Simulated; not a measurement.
Run report: Co, single-point calculation

The run: single-point calculation of Co (8 atoms in the cell). Method and program: DFT PBEsol, scalar-relativistic, plane waves, PAW, spin-polarised.

The structure derives from an entry of the Crystallography Open Database. It belongs to a series of runs on one base structure; here: the relaxed cell repeated 4 times. Figures and captions count atoms from 1; the log counts them from 0 in places.

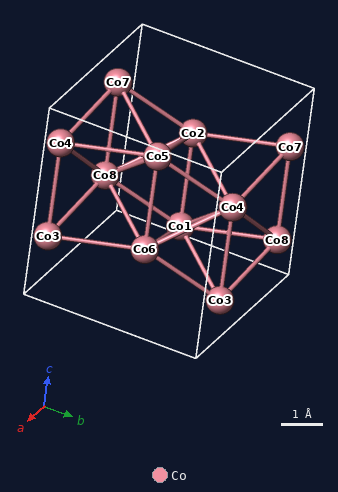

Figure 1. The structure as given in the input (ball-and-stick view of the cell of the calculation, seen at an oblique angle; atoms are numbered from 1 in the order of the input). An atom can appear more than once, as a periodic image.

## Input
```yaml
crystal:
  lattice:
    - [-1.2282111366, -2.127324091, -3.9694135544]
    - [-1.2282111366, -2.127324091, 3.9694135544]
    - [-2.4564222732, 4.2546481821, 0.0]
  atoms:
    - { symbol: Co, position: [0.2083333333, 0.4583333333, 0.1666666667], spin: 1.8 }
    - { symbol: Co, position: [0.2083333333, 0.4583333333, 0.6666666667], spin: 1.8 }
    - { symbol: Co, position: [0.7083333333, 0.9583333333, 0.1666666667], spin: 1.8 }
    - { symbol: Co, position: [0.7083333333, 0.9583333333, 0.6666666667], spin: 1.8 }
    - { symbol: Co, position: [0.7916666667, 0.5416666667, 0.8333333333], spin: 1.8 }
    - { symbol: Co, position: [0.7916666667, 0.5416666667, 0.3333333333], spin: 1.8 }
    - { symbol: Co, position: [0.2916666667, 0.0416666667, 0.8333333333], spin: 1.8 }
    - { symbol: Co, position: [0.2916666667, 0.0416666667, 0.3333333333], spin: 1.8 }
basis:
  ecutwfc: 420
kpoints:
  mp_grid: { grid: [10, 10, 10] }
hamiltonian:
  xc: pbesol
scf:
  occupations: { method: gaussian, width: 0.15 }
output:
  forces: true
  stress: true
  eigenvalues: true
  populations: true
magnetization:
  spin_polarized: true
```

Run on 2 threads of Intel Xeon @ 2.90GHz (Ice Lake), 192 GiB of memory available, shared host.

Run as:
```bash
dft run input.yaml --threads 2 --pin off --max-ram 5120MiB --backend cpu --events-out ev --progress --plain --runs-dir out
```

## The program's output
```
Engine: dft, x86_64-unknown-linux-gnu
Pseudopotentials: kind: paw
Pseudopotential: Co, paw, valence charge 17, recommended cutoff 420 eV (normal), Co.paw
Functional definition: PBEsol
  exchange = pbesol_x
  correlation = pbesol_c
Crystal: 8 atoms, lattice volume = 82.970 Å³
Basis set: ecut = 420 eV, 1635 PW (Γ), exchange–correlation on 64×64×72 points (8 copies of the dense FFT grid, shifted against one another)
Bands: 91, of which v1, the nominal top of the filled ones, is band 68 counted from 1 (67 counted from 0)
Symmetry: 32 space group operations
Space group: P63/mmc (ITA 194), of the structure as read, at distance tolerance 4.4e-5 Å
Magnetic group: BNS 194.263 (UNI 1493), of the structure as read, at distance tolerance 4.4e-5 Å
k-points: 171 of 1000
Non-local potential: Co, projectors of the file, l = 0: 3, l = 1: 2, l = 2: 3, l = 3: 1
PAW form: soft (Blöchl's): semilocal exchange-correlation on the pseudo side does not see the compensation charge
PAW frozen core: Co, regenerated for the run's functional, and the local potential with it (the file was generated under x = pbe(κ = 0.804, μ = 0.2195149727645171), c = pbe(β = 0.06672455060314922))
PAW one-centre angular grid: Co, 590 points (default); XC on 64 Gauss nodes
Initial density: superposition of atomic densities (chi_scale 0.1, normalization cell)
Starting moments: Σ|m| = 14.4 μB on 8 of 8 sites
Initial wavefunctions: pseudopotential atomic-orbital guess
Functional: x = pbesol(κ = 0.804, μ = 0.12345679012345678), c = pbesol(β = 0.046)
SCF iter   1: F=—  HF=-40742.557889 eV  |F-HF|=—  |Δ(HF+E_count)|=         —  Δρ=1.04e-1 (↑6.53e-2 ↓1.04e-1)  dr2=1.33e1  dr2_m=3.45e-1  M=12.970 μB ∫|m|=13.440 μB  β_m=0.30  ethr=3.10e-3  ⟨swp⟩=5.0  Hψ=96677  notcnv=0  defer=826
Mixer restart at iter 1: flushing history
preconditioner: auto → Kerker (q_TF=auto, 2.963 Å⁻¹)  [metal: Δε(μ)=0.005 eV  Ē_g=8.817 eV  σ=0.150 eV  W_gap=0.02  n_scr=40 (ndim 8)  ℏωp=34.6 eV  f_vac=0.000  D(μ)=7.53/eV (n_scr^D=90)]
spin=Collinear: Kerker preconditioning applied to the charge; magnetization (m = ρ↑ − ρ↓) channel mixes plain (no charge-response kernel on spin).
SCF iter   2: F=—  HF=-40738.092983 eV  |F-HF|=—  |Δ(HF+E_count)|=    4.46e0  Δρ=4.49e-2 (↑1.27e-2 ↓4.49e-2)  dr2=1.00e0  dr2_m=5.19e-1  M=13.283 μB ∫|m|=13.934 μB  β_m=0.35  ethr=3.10e-3  ⟨swp⟩=2.2  Hψ=50514  notcnv=0  defer=3655
SCF iter   3: F=—  HF=-40740.518219 eV  |F-HF|=—  |Δ(HF+E_count)|=    2.43e0  Δρ=2.16e-2 (↑2.16e-2 ↓1.15e-2)  dr2=5.76e-2  dr2_m=1.79e-1  M=13.121 μB ∫|m|=13.936 μB  β_m=0.55  ethr=7.36e-4  ⟨swp⟩=1.7  Hψ=35571  notcnv=0  defer=3656
SCF iter   4: F=—  HF=-40743.187166 eV  |F-HF|=—  |Δ(HF+E_count)|=    2.67e0  Δρ=1.79e-2 (↑1.79e-2 ↓8.53e-3)  dr2=2.94e-1  dr2_m=2.08e-2  M=12.850 μB ∫|m|=13.828 μB  β_m=0.78  ethr=4.24e-5  ⟨swp⟩=2.0  Hψ=58996  notcnv=0  defer=3698
SCF iter   5: F=—  HF=-40743.963718 eV  |F-HF|=—  |Δ(HF+E_count)|=   7.77e-1  Δρ=5.39e-3 (↑5.39e-3 ↓1.94e-3)  dr2=3.14e-2  dr2_m=2.59e-3  M=12.676 μB ∫|m|=13.748 μB  β_m=0.89  ethr=4.24e-5  ⟨swp⟩=2.0  Hψ=60036  notcnv=0  defer=3693
SCF iter   6: F=—  HF=-40743.981703 eV  |F-HF|=—  |Δ(HF+E_count)|=   1.80e-2  Δρ=1.28e-3 (↑1.28e-3 ↓4.59e-4)  dr2=1.86e-3  dr2_m=2.01e-4  M=12.653 μB ∫|m|=13.749 μB  β_m=0.94  ethr=2.31e-5  ⟨swp⟩=2.0  Hψ=44088  notcnv=0  defer=3470
SCF iter   7: F=—  HF=-40743.982121 eV  |F-HF|=—  |Δ(HF+E_count)|=   4.19e-4  Δρ=4.80e-4 (↑4.80e-4 ↓3.80e-4)  dr2=3.62e-4  dr2_m=2.14e-6  M=12.644 μB ∫|m|=13.751 μB  β_m=0.97  ethr=1.37e-6  ⟨swp⟩=2.4  Hψ=51825  notcnv=0  defer=3032
SCF iter   8: F=—  HF=-40743.982257 eV  |F-HF|=—  |Δ(HF+E_count)|=   1.36e-4  Δρ=1.40e-4 (↑1.40e-4 ↓1.27e-4)  dr2=3.29e-5  dr2_m=8.01e-8  M=12.646 μB ∫|m|=13.752 μB  β_m=0.99  ethr=2.66e-7  ⟨swp⟩=2.0  Hψ=39662  notcnv=0  defer=3127
SCF iter   9: F=—  HF=-40743.982259 eV  |F-HF|=—  |Δ(HF+E_count)|=   1.80e-6  Δρ=1.71e-5 (↑1.71e-5 ↓7.30e-6)  dr2=3.23e-7  dr2_m=2.03e-8  M=12.647 μB ∫|m|=13.753 μB  β_m=0.99  ethr=2.42e-8  ⟨swp⟩=2.0  Hψ=41637  notcnv=0  defer=3157
SCF iter  10: F=—  HF=-40743.982259 eV  |F-HF|=—  |Δ(HF+E_count)|=   6.82e-8  Δρ=3.47e-6 (↑2.26e-6 ↓3.47e-6)  dr2=1.05e-8  dr2_m=5.13e-10  M=12.647 μB ∫|m|=13.753 μB  β_m=1.00  ethr=2.37e-10  ⟨swp⟩=2.0  Hψ=54341  notcnv=0  defer=3160
SCF iter  11: F=-40743.982259 eV  HF=-40743.982259 eV  |F-HF|=2.33e-10  |Δ(HF+E_count)|=   1.75e-9  Δρ=4.70e-7 (↑4.70e-7 ↓3.51e-7)  dr2=3.14e-10  dr2_m=1.25e-11  M=12.647 μB ∫|m|=13.753 μB  ethr=7.69e-12  ⟨swp⟩=7.1  Hψ=134262  notcnv=0
SCF 1 converged in 11 iterations: F = -40743.982259 eV  dr2 = 3.14e-10
  greatest PAW one-centre occupation: 1.001 electrons in one spin orbital (limit 2), on the Co atom at site 7 (counted from 0), in its partial waves of l = 1
```

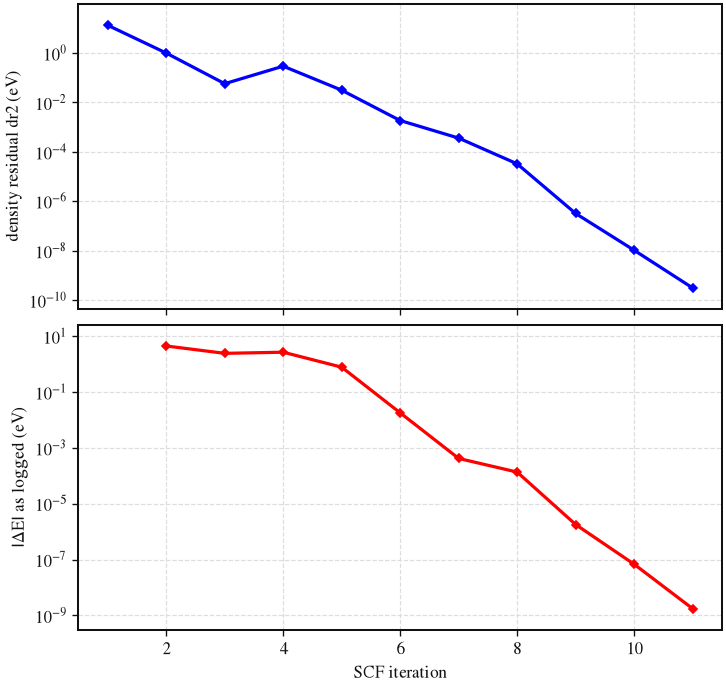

Figure 2. Convergence of the self-consistent field: density residual dr2 and size of the energy change against the SCF iteration. The residual comes down, with one marked jump up, by a factor of about 5, at step 4.

```
SCF converged after 11 iterations
Magnetization: 12.6466 μB (74.3233 up, 61.6767 down)
Absolute magnetization: 13.7577 μB (∫|ρ↑−ρ↓|, with the PAW one-centre terms)
Spin contamination: 0.1836 ħ² per cell (⟨S²⟩ above its minimum at these occupations)
Per-site moments (μB) at R_I (Å): [(1.6450611721685586, 1.0062292846278338), (1.645061172168559, 1.0062292846278338), (1.6450611721685582, 1.0062292846278336), (1.6450611721685586, 1.0062292846278336), (1.645061172168558, 1.0062292846278336), (1.6450611721685575, 1.0062292846278336), (1.6450611721685584, 1.0062292846278336), (1.6450611721685577, 1.0062292846278336)]
Free energy (F): -40743.982259 eV
Harris-Foulkes:  -40743.982259 eV  (|F-HF|=2.33e-10)
Internal energy: -40743.909944 eV  (E = F + TS)
E sigma→0 (E₀):  -40743.946101 eV
Entropy (-TS):   -0.072315 eV (-9.039 meV/atom)
Fermi energy:    19.534164 eV
--- Per-component energies (eV) ---
  E_band       = -1830.959313
  E_kinetic    = 3640.666988
  E_local      = -22138.885837  (includes V_loc(G=0)·N_el)
  E_nonlocal   = 3644.136474
  E_hartree    = 9280.149294
  E_xc         = -1265.821928
  E_vxc        = -1641.197372  (∫ρ·V_xc dr)
  E_paw        = -11860.550636  (= ΣΔE_a)
  E_vpaw       = -3895.981881  (= ΣTr[D̂ρ^β])
  E_aug_tail   = 0.000470  (compensation charges beyond the density's cutoff)
  E_ewald      = -22045.112123
  E_core_change = 1.507354  (= ΣΔE_core)
  E_smearing   = -0.072315  (= −TS)
  E_closure    = 0.000000  (closes the sum)
  Σ components = -40743.982259   (vs F -40743.982259, Δ=0.00e0)
--- Forces (eV/Å), atoms counted from 1 ---
  atom   1  Co     0.00217293    -0.00125454     0.00000000
  atom   2  Co     0.00217293    -0.00125454     0.00000000
  atom   3  Co     0.00217293    -0.00125454     0.00000000
  atom   4  Co     0.00217293    -0.00125454     0.00000000
  atom   5  Co    -0.00217293     0.00125454    -0.00000000
  atom   6  Co    -0.00217293     0.00125454    -0.00000000
  atom   7  Co    -0.00217293     0.00125454    -0.00000000
  atom   8  Co    -0.00217293     0.00125454    -0.00000000
  max |Σ_I F_I| component: 8.67e-19 eV/Å
--- Stress (GPa, compression-positive) ---
        0.155369       0.022748       0.000000
        0.022748       0.181636       0.000000
        0.000000       0.000000       0.211893
  P = ⅓ Tr σ = 0.1830 GPa (1.830 kbar)
--- Band table (eV; the first three rows and the last of 342) ---
  k-point 0 ↑: bands = ["-76.2257", "-76.1590", "-76.1549", "-76.1473", "-76.1473", "-76.1473", "-76.1473", "-76.1359", "-39.7889", "-39.7616", "-39.7616", "-39.7616", "-39.7616", "-39.7367", "-39.6751", "-39.6184", "-39.5393", "-39.4984", "-39.4984", "-39.4984", "-39.4984", "-39.4934", "-39.4934", "-39.4934", "-39.4934", "-39.4907", "-39.4537", "-39.4535", "-39.4471", "-39.3970", "-39.3968", "-39.3954", "10.1959", "14.1244", "14.2874", "14.2874", "14.2874", "14.2874", "14.5299", "14.5518", "14.8455", "15.6215", "15.6215", "15.6215", "15.6215", "16.7168", "16.8720", "16.8731", "16.8920", "16.8921", "16.9627", "17.2362", "17.2364", "17.3271", "17.6145", "17.6149", "17.7556", "17.7556", "17.7556", "17.7556", "18.5156", "18.5156", "18.5156", "18.5156", "18.8185", "18.8190", "18.9590", "19.0594", "19.0594", "19.0594", "19.0594", "19.0676", "19.1236", "19.2940", "20.9378", "21.1042", "21.1042", "21.1042", "21.1042", "23.0290", "26.2494", "27.1378", "27.1378", "27.1378", "27.1378", "29.4515", "30.1420", "32.5834", "33.9431", "34.5901", "38.1888"]
  k-point 1 ↑: bands = ["-76.2242", "-76.1611", "-76.1542", "-76.1473", "-76.1473", "-76.1473", "-76.1473", "-76.1358", "-39.7858", "-39.7580", "-39.7580", "-39.7580", "-39.7580", "-39.7297", "-39.6686", "-39.6256", "-39.5373", "-39.5103", "-39.5103", "-39.5103", "-39.5103", "-39.4853", "-39.4852", "-39.4852", "-39.4852", "-39.4852", "-39.4605", "-39.4558", "-39.4458", "-39.4041", "-39.3979", "-39.3966", "10.2872", "14.1815", "14.3319", "14.3319", "14.3319", "14.3319", "14.4150", "14.6292", "14.8859", "15.6499", "15.6499", "15.6499", "15.6499", "16.7349", "16.7416", "16.7695", "16.9368", "16.9806", "17.0092", "17.2135", "17.2760", "17.2978", "17.5663", "17.5854", "17.6658", "17.6658", "17.6658", "17.6658", "18.2798", "18.4317", "18.4317", "18.4317", "18.4317", "18.8313", "18.9058", "19.0070", "19.0070", "19.0070", "19.0070", "19.0638", "19.0650", "19.9404", "20.3483", "21.2486", "21.2486", "21.2486", "21.2486", "23.8363", "26.2621", "27.2868", "27.2868", "27.2868", "27.2868", "28.8652", "29.8220", "33.2418", "34.5147", "34.7338", "37.1883"]
  k-point 2 ↑: bands = ["-76.2201", "-76.1669", "-76.1523", "-76.1473", "-76.1473", "-76.1473", "-76.1473", "-76.1361", "-39.7767", "-39.7478", "-39.7478", "-39.7478", "-39.7478", "-39.7093", "-39.6495", "-39.6439", "-39.5315", "-39.5277", "-39.5277", "-39.5277", "-39.5277", "-39.4802", "-39.4781", "-39.4781", "-39.4781", "-39.4781", "-39.4724", "-39.4622", "-39.4420", "-39.4246", "-39.4012", "-39.4005", "10.5575", "14.1562", "14.3431", "14.4594", "14.4594", "14.4594", "14.4594", "14.7325", "15.0072", "15.7304", "15.7304", "15.7304", "15.7304", "16.5289", "16.5761", "16.7883", "17.0327", "17.0683", "17.1033", "17.1923", "17.2072", "17.3176", "17.3922", "17.4162", "17.4162", "17.4162", "17.4162", "17.5050", "17.7907", "18.1747", "18.1747", "18.1747", "18.1747", "18.7502", "18.8647", "18.8975", "18.9749", "18.9749", "18.9749", "18.9749", "19.0568", "19.4918", "20.8558", "21.5518", "21.5518", "21.5518", "21.5518", "25.2654", "26.3032", "27.7233", "27.7327", "27.7327", "27.7327", "27.7327", "29.3052", "34.6013", "35.1550", "35.5520", "35.5520"]
  k-point 170 ↓: bands = ["-74.1686", "-74.1686", "-74.1686", "-74.1686", "-74.1582", "-74.1582", "-74.1335", "-74.1335", "-37.7384", "-37.7384", "-37.7098", "-37.7098", "-37.7055", "-37.7055", "-37.7055", "-37.7055", "-37.6693", "-37.6693", "-37.6190", "-37.6190", "-37.5590", "-37.5590", "-37.5367", "-37.5367", "-37.5367", "-37.5367", "-37.5294", "-37.5294", "-37.5041", "-37.5041", "-37.5041", "-37.5041", "14.2966", "14.2966", "14.2966", "14.2966", "15.4340", "15.4340", "16.3072", "16.3072", "16.6128", "16.6128", "16.6504", "16.6504", "17.3199", "17.3199", "17.3199", "17.3199", "17.9921", "17.9921", "18.2253", "18.2253", "18.2253", "18.2253", "18.4923", "18.4923", "18.8579", "18.8579", "19.1667", "19.1667", "19.1667", "19.1667", "20.0018", "20.0018", "20.3006", "20.3006", "20.3006", "20.3006", "20.7526", "20.7526", "20.8157", "20.8157", "20.8385", "20.8385", "20.8385", "20.8385", "22.1653", "22.1653", "27.8789", "27.8789", "28.6959", "28.6959", "29.5285", "29.5285", "30.7884", "30.7884", "34.8721", "34.8721", "34.8721", "34.8721", "36.8067"]
--- Löwdin populations: 8 sites ---
  site symbol       q [e]    m [muB]
     0     Co     16.7818     1.6389
     1     Co     16.7818     1.6389
     2     Co     16.7818     1.6389
     3     Co     16.7818     1.6389
     4     Co     16.7818     1.6389
     5     Co     16.7818     1.6389
     6     Co     16.7818     1.6389
     7     Co     16.7818     1.6389
  spilling = 0.012836 (of n_electrons = 136.000000)
```

## File populations.tsv
```
# site	symbol	l	j	q_up	q_dn
# orbitals = lowdin
# n_electrons = 136.000000
# spilling = 0.012836
0	Co	0_3S	-	0.993027	0.993348
0	Co	0_4S	-	0.458125	0.493128
0	Co	1_3P	-	2.998676	2.998583
0	Co	2_3D	-	4.760523	3.086378
1	Co	0_3S	-	0.993027	0.993348
1	Co	0_4S	-	0.458125	0.493128
1	Co	1_3P	-	2.998676	2.998583
1	Co	2_3D	-	4.760523	3.086378
2	Co	0_3S	-	0.993027	0.993348
2	Co	0_4S	-	0.458125	0.493128
2	Co	1_3P	-	2.998676	2.998583
2	Co	2_3D	-	4.760523	3.086378
3	Co	0_3S	-	0.993027	0.993348
3	Co	0_4S	-	0.458125	0.493128
3	Co	1_3P	-	2.998676	2.998583
3	Co	2_3D	-	4.760523	3.086378
4	Co	0_3S	-	0.993027	0.993348
4	Co	0_4S	-	0.458125	0.493128
4	Co	1_3P	-	2.998676	2.998583
4	Co	2_3D	-	4.760523	3.086378
5	Co	0_3S	-	0.993027	0.993348
5	Co	0_4S	-	0.458125	0.493128
5	Co	1_3P	-	2.998676	2.998583
5	Co	2_3D	-	4.760523	3.086378
6	Co	0_3S	-	0.993027	0.993348
6	Co	0_4S	-	0.458125	0.493128
6	Co	1_3P	-	2.998676	2.998583
6	Co	2_3D	-	4.760523	3.086378
7	Co	0_3S	-	0.993027	0.993348
7	Co	0_4S	-	0.458125	0.493128
7	Co	1_3P	-	2.998676	2.998583
7	Co	2_3D	-	4.760523	3.086378
```

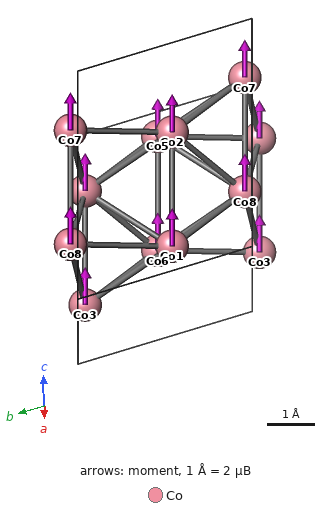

Figure 3. Magnetic moments of the sites as pink arrows (ball-and-stick view of the cell of the calculation, seen at an oblique angle; atoms are numbered from 1 in the order of the input); small moments hardly show. The run is collinear, so the axis drawn is arbitrary. Site moments: all 8 Co atoms (1.65 μB). They are counted near the atoms and needn't add up to the moment of the cell.

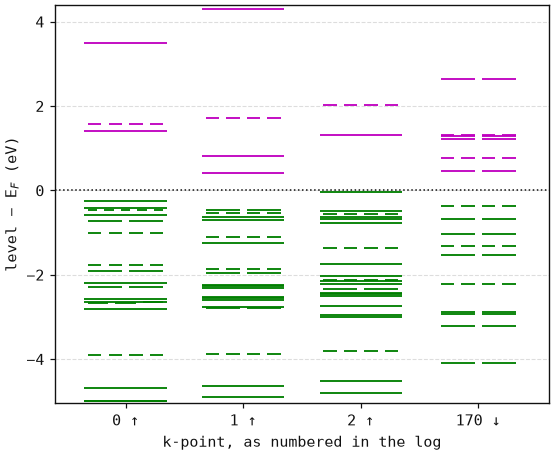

Figure 4. Kohn–Sham levels near the Fermi level (dotted) at the few k-points that the log prints; levels within 0.02 eV of each other stand side by side. The system is metallic on the full mesh.

## Results in brief

| quantity | value |
| --- | --- |
| outcome | converged |
| space group (tolerance 0.01 Å) | P6₃/mmc (194) |
| electrons treated | 136 |
| free energy | −40743.9823 eV |
| Fermi energy | 19.534 eV |
| gap on the k-point mesh | none (metallic) |
| net moment of the cell | 12.65 μB |
| integrated absolute moment | 13.76 μB |
| pressure | 0.18 GPa |
| largest force (length of the vector) | 0.003 eV/Å |
| wall time | 2.2 min (CPU time 4.3 min) |
| peak memory | 1.9 GiB |
